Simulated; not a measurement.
# Sr_Si (−1) in a 126-atom cell of Si3N4 (P6_3/m), part 2 of 2

Wanted: the geometry of Sr_Si at charge −1 in Si3N4 (P6_3/m), and the states that it brings. We take a cell of 126 host atoms with 1 Si taken out and 1 Sr put in.

Plane-wave PAW DFT, PBEsol; relaxation and single points of a defect supercell at fixed charge in a uniform background.

So far: The starting structure; Relaxing the atoms, PBEsol.

### 2. Relaxing the atoms, PBEsol (continued)

Level of this step: plane-wave PAW DFT, PBEsol; relaxation of all atoms of a defect supercell at fixed charge in a uniform background; PAW set soft_1.

Relaxation path:

```
step  energy less that of the first step (eV)  largest force component (eV/Å)
   1                                   0.0000                         14.5882
   2                                 -10.5678                          7.8900
   3                                 -15.7117                          2.5824
   4                                 -16.8479                          0.9869
   5                                 -17.0262                          0.5842
   6                                 -17.0840                          0.2746
   7                                 -17.1000                          0.1289
   8                                 -17.1068                          0.1042
   9                                 -17.1107                          0.0667
  10                                 -17.1135                          0.1139
  11                                 -17.1148                          0.0288
  12                                 -17.1153                          0.0169
```

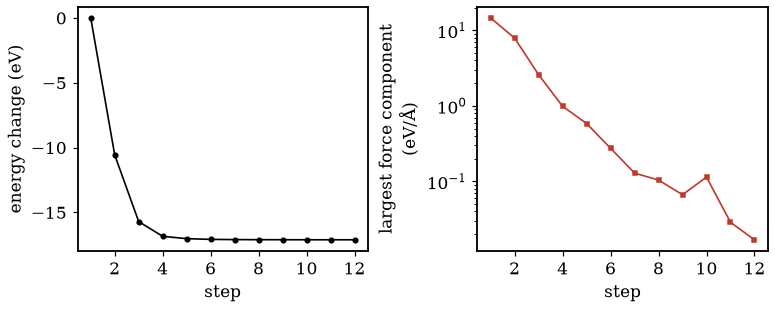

Energy and largest force along the relaxation.

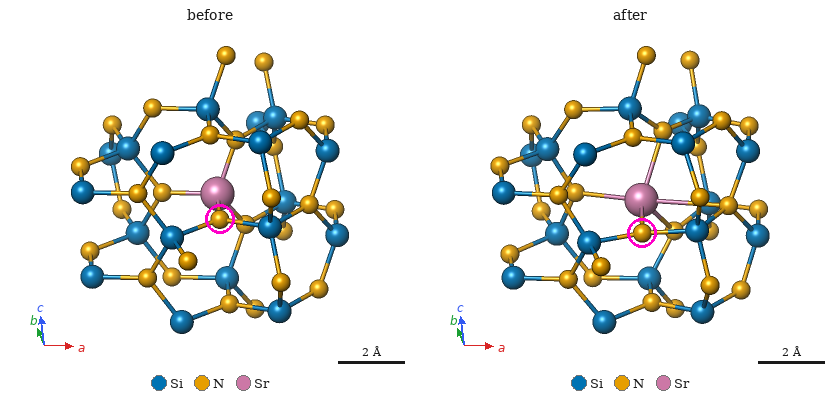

Before and after: the atoms that start within 5 Å of the centre. N62, which moves most, is ringed if it is among them.

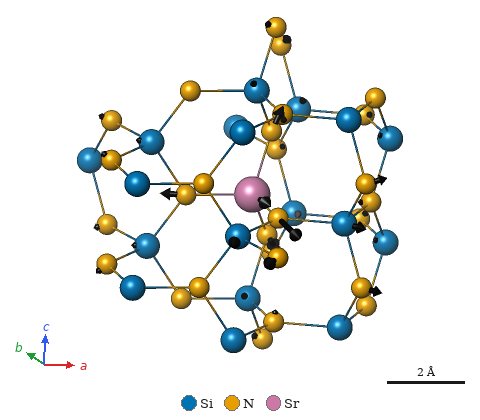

Displacements in the relaxation from the typed sites near the centre, exaggerated; the longest in the cell stands for 0.85 Å.

The atoms that moved most (Å, from the sites as typed, ahead of the random displacement):

```
atom      dx      dy      dz  length
 N62   0.666  -0.527   0.000   0.849
 N76   0.019  -0.364   0.000   0.365
Sr44   0.317  -0.177   0.001   0.364
 N71   0.029   0.221  -0.265   0.347
N113   0.025   0.221   0.266   0.346
 N67  -0.267  -0.132   0.000   0.298
Si52   0.087  -0.268   0.000   0.281
Si56   0.261  -0.005   0.000   0.261
```

The largest force component ends at 0.0169 eV/Å, within the tolerance of 0.02 eV/Å. The energy fell by 17.12 eV, counted from the randomly displaced start.

Neighbours of Sr44 at the end:

```csv
atom,distance (Å)
N113,2.211
N71,2.212
N67,2.218
N62,2.223
N83,2.820
Si56,2.928
Si86,2.963
Si2,2.963
Si52,3.007
```

### 3. Single point on the relaxed structure

The relaxed structure is kept and the sampling changed to a 2×2×2 shifted mesh. This run also reports how far each state near the gap is spread, and the spin density at the nuclei.

The sampling is now a 2×2×2 shifted mesh.

The input, qm1_M1.point/input.yaml:

```yaml
crystal:
  checkpoint: "../qm1_M1.relax.run"
  host: checkpoint
total_charge: -1
basis:
  ecutwfc: 420
  xc_grid: 2
hamiltonian:
  xc: pbesol
  pseudopotentials: { kind: paw, paw: { folder: soft_1 }, xc_functional: pbe }
kpoints:
  mp_grid: { grid: [2, 2, 2], shift: [0.5, 0.5, 0.5] }
magnetization:
  spin_polarized: true
  initial_magnetization: 1
  spin_locking: { lock_magnetization: hard }
scf:
  occupations: { method: fermi_dirac, width: 0.01 }
  max_iter: 100
output:
  forces: true
  eigenvalues: true
  charged_corrections:
    epsilon: [4.29, 4.29, 4.37]
    static_epsilon: [8.29, 8.29, 8.25]
    defect_position: [0.352834, 0.473222, 0.583333]
  eigenstates: { localisation: true }
  populations: true
  efg: {}
  band_densities: [{ bands: [v1, v1] }, { bands: [c1, c1] }]
  write_density: true
  write_potential: true
  volumetric_format: npy
checkpoint:
  read: "../qm1_M1.relax.run"
  write: "../qm1_M1.point.run"
  compress: false
  write_wavefunctions: false
  write_every: 100000
```

Run with:

```sh
> dft run input.yaml --threads 4 --pin off --max-ram 15073MiB --backend cpu --events-out ev --progress --plain --runs-dir out
```

Numbers of over 12 decimals in the logs are rounded to 6 here.

The log of the run:

```text
[...]
crystal.checkpoint: the structure is that of <dir>, a `relax` run, at its step 12: its result, under pbesol at a charge of -1 e; 126 atoms read, 0 with a starting moment; crystal.structure_sha256 for this input is
Sr: output.efg is read without spin–orbit coupling, which moves field gradients at and beside such atoms by some per cent and up to a factor of two; PAW files take it under magnetization.noncollinear and magnetization.spin_orbit
[...]
Crystal: 126 atoms, lattice volume = 1318.628 Å³
Basis set: ecut = 420 eV, 25805 PW (Γ), exchange–correlation on 180×180×120 points (8 copies of the dense FFT grid, shifted against one another)
Bands: 418, of which v1, the nominal top of the filled ones, is band 292 counted from 1 (291 counted from 0)
Symmetry: 1 space group operations
[...]
k-points: 4 of 8 (time reversal used)
[...]
Stability of the state it starts from, as read at its close in the collinear treatment: not read negative (Ritz values of 1 − χ₀K, real part plus size of imaginary part, from 1.0 to 1.5, by its mixing steps under no symmetry); [...]
Starting moments: Σ|m| = 1 μB on 126 of 126 sites; this step starts from the density that it was given
[...]
iter 1 solved again at ethr=3.87e-7 eV; its pass at ethr=3.10e-3 eV (dr2=2.25e-3 eV) is discarded
[...]
SCF iter   7: F=-63818.526677 eV  HF=-63818.526677 eV  |F-HF|=6.05e-9  |Δ(HF+E_count)|=   1.65e-9  Δρ=5.21e-7 (↑3.41e-7 ↓5.21e-7)  dr2=8.69e-9  dr2_m=7.26e-10  M=1.000 μB ∫|m|=1.088 μB  ethr=1.41e-11  ⟨swp⟩=8.0  Hψ=18400  notcnv=0
SCF 1 converged in 7 iterations: F = -63818.526677 eV  dr2 = 8.69e-9
[...]
SCF converged after 7 iterations
[...]
Magnetization: 1.0000 μB (292.0000 up, 291.0000 down)
Absolute magnetization: 1.0880 μB (∫|ρ↑−ρ↓|, with the PAW one-centre terms)
[...]
Per-site moments (μB) at R_I (Å): [(0.000404033, 0.707327), (0.000368678, 0.677394), (5.669324165405683e-6, 0.707488), [... 123 left out ...]
Free energy (F): -63818.526677 eV
[...]
Internal energy: -63818.526677 eV  (E = F + TS)
E sigma→0 (E₀):  -63818.526677 eV
Entropy (-TS):   -0.000000 eV (-0.000 meV/atom)
Fermi energy:    8.495266 (↑ 10.465501, ↓ 8.495049) eV
[...]
--- Forces (eV/Å), atoms counted from 1 ---
  atom   1  Si     0.00940966    -0.00407779     0.00329548
  atom   2  Si    -0.00923946     0.00325894    -0.00465387
  [... 41 atoms left out ...]
  atom  44  Sr    -0.00358466    -0.00360121    -0.00355390
  [... 4 atoms left out ...]
  atom  49  Si    -0.00284165     0.00013010    -0.01233636
  [... 12 atoms left out ...]
  atom  62  N     -0.01321772    -0.01617697     0.00009483
  [... 4 atoms left out ...]
  atom  67  N      0.00977623     0.00108578    -0.00111530
  [... 3 atoms left out ...]
  atom  71  N     -0.00271509    -0.00233520     0.00919704
  [... 11 atoms left out ...]
  atom  83  N     -0.00905486     0.00082391     0.00217479
  [... 2 atoms left out ...]
  atom  86  Si    -0.00010510    -0.00106295     0.00385716
  [... 4 atoms left out ...]
  atom  91  Si    -0.00761661     0.00505423     0.00906115
  [... 21 atoms left out ...]
  atom 113  N      0.00084062     0.00366707    -0.00708719
  [... 13 atoms left out ...]
  max |Σ_I F_I| component: 3.94e-5 eV/Å
--- PAW observables at the nuclei: V_zz in 10²¹ V/m², potentials from the cell's mean, atoms counted from 1 ---
  [... 2 lines on atoms farther from the defect left out ...]
  atom   2  Si V_zz =    +2.730130   η = 0.9619   by run symmetry: allowed
            electrostatic potential = -1360.666714 V   contact ρ = 12820.486468 e/Å³   contact ρ_s (e/Å³): all electrons -0.011025, valence -0.010137
  [... 82 lines on atoms farther from the defect left out ...]
  atom  44  Sr V_zz =    -3.227289   η = 0.6067   by run symmetry: allowed
[...]
atom  49  Si V_zz =    -3.354903   η = 0.3671   by run symmetry: allowed
[...]
atom  62  N  V_zz =    -5.960810   η = 0.5214   by run symmetry: allowed
[...]
atom  67  N  V_zz =    +3.516449   η = 0.1830   by run symmetry: allowed
[...]
atom  71  N  V_zz =    +3.299341   η = 0.8598   by run symmetry: allowed
[...]
atom  83  N  V_zz =    -4.667853   η = 0.1329   by run symmetry: allowed
[...]
atom  86  Si V_zz =    +2.732542   η = 0.9601   by run symmetry: allowed
[...]
atom  91  Si V_zz =    -3.355626   η = 0.3700   by run symmetry: allowed
[...]
atom 113  N  V_zz =    +3.300439   η = 0.8577   by run symmetry: allowed
[...]
F Makov-Payne    = n/a  (the rows are of the electrons' constant alone; dft place-levels tells what screens the charge)
[...]
--- Band table (eV; the first three rows and the last of 8) ---
[...]
[... further k-points left out ...]
--- Löwdin populations: 126 sites ---
  site symbol       q [e]    m [muB]
     0     Si      2.6465     0.0003
     1     Si      2.7008     0.0001
  [... 41 atoms left out ...]
    43     Sr      8.1325     0.0291
  [... 4 atoms left out ...]
    48     Si      2.6713    -0.0004
  [... 12 atoms left out ...]
    61      N      5.9111     0.4757
  [... 4 atoms left out ...]
    66      N      6.0843     0.0288
  [... 3 atoms left out ...]
    70      N      6.0816     0.0486
  [... 11 atoms left out ...]
    82      N      5.9042     0.0129
  [... 2 atoms left out ...]
    85     Si      2.7008     0.0001
  [... 4 atoms left out ...]
    90     Si      2.6712    -0.0004
  [... 21 atoms left out ...]
   112      N      6.0817     0.0486
  [... 13 atoms left out ...]
  spilling = 0.014467 (of n_electrons = 583.000000)
--- Band densities, each state counted as filled ---
  window                                       electrons  max residual (eV)  cut levels
  bands: [v1, v1]                    1.000000 + 1.000000             3.4e-4           0
  bands: [c1, c1]                    1.000000 + 1.000000             2.5e-4           0
```

Elapsed: 9.9 min, on 4 threads of Arm Neoverse V1, shared host; peak memory 9.9 GiB; 39 min of CPU time.

Under PBEsol at a 2×2×2 shifted mesh the largest force component on this structure is 0.03 eV/Å.

States next to the filling edge at the first k-point, on the run's own zero (eigenstates.tsv). The participation number counts the atoms that a state is spread over, of 126; bands count from 0.

| spin | band | energy (eV) | occupation | participation | largest share on | share |
| --- | --- | --- | --- | --- | --- | --- |
| down | 285 | 7.857 | 1.00 | 21.7 | N113 | 0.13 |
| down | 286 | 7.905 | 1.00 | 21.5 | N62 | 0.11 |
| down | 287 | 7.986 | 1.00 | 23.4 | N71 | 0.14 |
| down | 288 | 8.020 | 1.00 | 35.3 | N113 | 0.09 |
| down | 289 | 8.183 | 1.00 | 10.6 | N71 | 0.19 |
| down | 290 | 8.285 | 1.00 | 9.4 | N67 | 0.28 |
| down | 291 | 8.666 | 0.00 | 5.5 | N62 | 0.37 |
| down | 292 | 12.639 | 0.00 | 77.4 | Si56 | 0.05 |
| down | 293 | 12.693 | 0.00 | 60.8 | Si56 | 0.06 |
| down | 294 | 12.838 | 0.00 | 89.8 | Si56 | 0.04 |
| down | 295 | 12.867 | 0.00 | 84.1 | Si56 | 0.03 |
| up | 286 | 7.845 | 1.00 | 16.5 | N113 | 0.14 |
| up | 287 | 7.893 | 1.00 | 32.8 | N64 | 0.08 |
| up | 288 | 7.990 | 1.00 | 41.7 | N113 | 0.06 |
| up | 289 | 8.116 | 1.00 | 16.0 | N71 | 0.16 |
| up | 290 | 8.185 | 1.00 | 13.3 | N113 | 0.17 |
| up | 291 | 8.265 | 1.00 | 13.0 | N67 | 0.23 |
| up | 292 | 12.622 | 0.00 | 61.2 | Si56 | 0.07 |
| up | 293 | 12.677 | 0.00 | 70.1 | Si56 | 0.05 |
| up | 294 | 12.833 | 0.00 | 90.9 | Si56 | 0.04 |
| up | 295 | 12.863 | 0.00 | 84.9 | Si100 | 0.03 |
| up | 296 | 12.908 | 0.00 | 41.9 | Si4 | 0.06 |

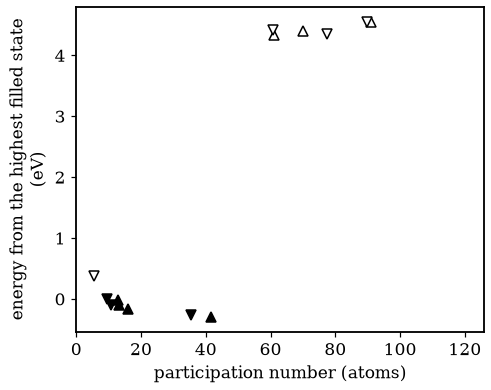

States next to the filling edge at the first k-point: energy against spread. Filled marks are occupied, open marks empty; triangles up and down are the spins.

Under PBEsol at the first k-point of a 2×2×2 shifted mesh, the highest filled state is spin down, spread over 9 of 126 atoms, and the lowest empty one, 0.38 eV above it, is spin down, spread over 6 of 126 atoms.

Valence electrons by atom (Löwdin), nearest atoms first, with the excess over far atoms of the same element, which can also hold differences between inequivalent host sites (the log counts sites from 0):

| atom | distance from the centre (Å) | electrons | excess |
| --- | --- | --- | --- |
| Sr44 | 0.36 | 8.132 | - |
| N67 | 2.03 | 6.084 | 0.175 |
| N71 | 2.08 | 6.082 | 0.172 |
| N113 | 2.08 | 6.082 | 0.172 |
| N62 | 2.58 | 5.911 | 0.002 |
| Si2 | 2.93 | 2.701 | 0.055 |
| Si86 | 2.93 | 2.701 | 0.055 |
| N83 | 3.02 | 5.904 | -0.005 |

The largest moments in the atoms' spheres: N62 0.30, N76 0.15, Sr44 0.04, N113 0.03, N71 0.03, N67 0.02 μB.

Contact couplings A = (2/3) μ0 ge μB gN μN ρs / (2S h), for each element's most abundant magnetic isotope:

| atom | isotope | distance from the centre (Å) | contact spin density (e/Å³) | A (MHz) |
| --- | --- | --- | --- | --- |
| Si52 | 29Si | 3.28 | -0.154 | 20.2 |
| N62 | 14N | 2.58 | 0.300 | 14.4 |
| Si56 | 29Si | 3.26 | -0.107 | 14.1 |
| Si46 | 29Si | 5.60 | -0.0455 | 6.0 |
| Si88 | 29Si | 5.60 | -0.0455 | 6.0 |
| N76 | 14N | 4.73 | 0.118 | 5.7 |
| Si85 | 29Si | 8.15 | 0.0146 | -1.9 |
| Si1 | 29Si | 8.15 | 0.0146 | -1.9 |
| Si89 | 29Si | 3.17 | -0.0139 | 1.8 |
| Si47 | 29Si | 3.17 | -0.0138 | 1.8 |

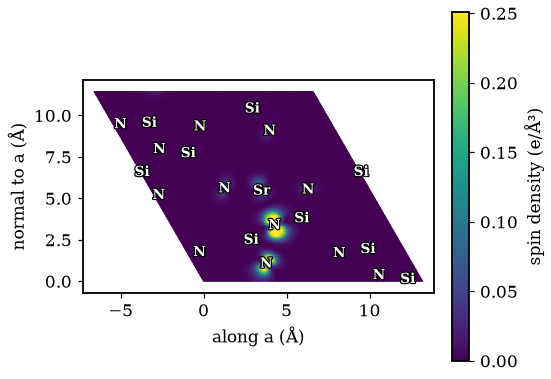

Spin density in the ab plane at fractional z = 0.583, through the centre, with atoms of Si and Sr and N within 0.45 Å of it.

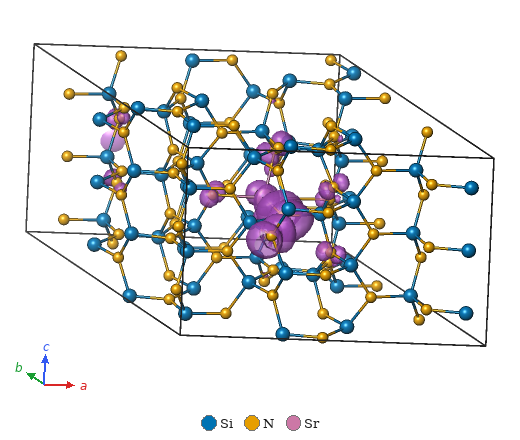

Surface of spin density = 0.011 e/Å³, which holds about 70 % of the integral of its size.

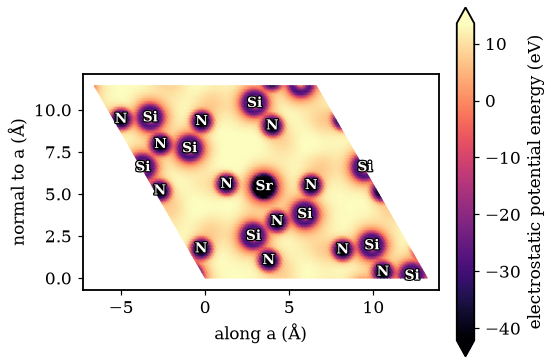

Electrostatic potential energy in the ab plane at fractional z = 0.583, through the centre, with atoms of Si and Sr and N within 0.45 Å of it. With pseudopotentials it is smooth inside the atoms' cores, unlike the true potential.

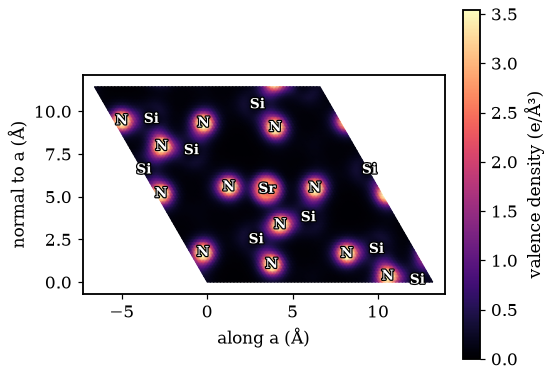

Valence density in the ab plane at fractional z = 0.583, through the centre, with atoms of Si and Sr and N within 0.45 Å of it. It is the smooth field of the valence electrons, not physical close to the nuclei.

From the caveats of place-levels on the PBEsol run of this state at a 2×2×2 shifted mesh, each cut to its opening words:

- charge −1 (1 μB): it parts from the run at its places by a charge that spreads by about 3.5 Å along one vector (2 Å or more is wide), by its potential at epsilon [4.29, 4.29, [...]

### 4. Summary of results

| Quantity | Value |
| --- | --- |
| charge | −1 |
| total moment | 1.00 μB, locked in the input |
| energy gained in the first finished relaxation of this state as set up | 17.12 eV, from the randomly displaced start |
| largest displacement from the ideal sites | 0.85 Å |
| neighbours of Sr44 | N 2.21, N 2.21, N 2.22, N 2.22, N 2.82, Si 2.93, Si 2.96, Si 2.96 Å |
| correction by place-levels, image charge and alignment (PBEsol) | 0.06 eV |
| move of Sr44 off its site | 0.36 Å |
| highest filled state at the first k-point | spin down, spread over 9 of 126 atoms |
| lowest empty state at the first k-point | 0.38 eV above it, spin down, spread over 6 of 126 atoms |
| largest moment in an atom's sphere | 0.30 μB on N62 |
| largest contact hyperfine coupling | 20 MHz (29Si, Si52) |

**Reading.** At charge −1 the cell relaxes by 17.12 eV from its start (a figure that depends in part on that start) in its first finished relaxation; after the last one (PBEsol) atoms stand up to 0.85 Å from the ideal sites; at the first k-point the highest filled state is spread over 9 of 126 atoms and the lowest empty one lies 0.38 eV above it. place-levels (PBEsol) holds charge −1 at 1 μB, and puts (0/−1) at 0.21 eV and (−1/−2) at 1.00 eV above the valence top, with a gap of 4.19 eV. The energy fell by 17.115 eV from the randomly displaced start; against the sites as typed, N62 ends farthest off, by 0.85 Å. Against a neutral run at the same places, place-levels reads the difference in charge as wide (3.54 Å where it is widest against the cell, wide from 1.98 Å); the carrier so read can be that of either run. Limits: the images are only 8.7 Å apart; PBEsol makes the gap too small and tends to spread out bound carriers.

[Logs are printed without paths, hosts, clocks, repeated set-up lines and the standing remarks that a program may print on its own settings, such as how far it seeks lower states.]

[Hosts, paths, dates, database ids (printed as entryN), source tags and the programs' standing remarks are cut or masked in the printed files.]

[A defect's name tells the site on which it was built; relaxed atoms can leave that site.]

[For some hosts the program warned that the k-mesh of the response run may be too coarse for force constants and the static dielectric constant; such warnings are not shown here.]
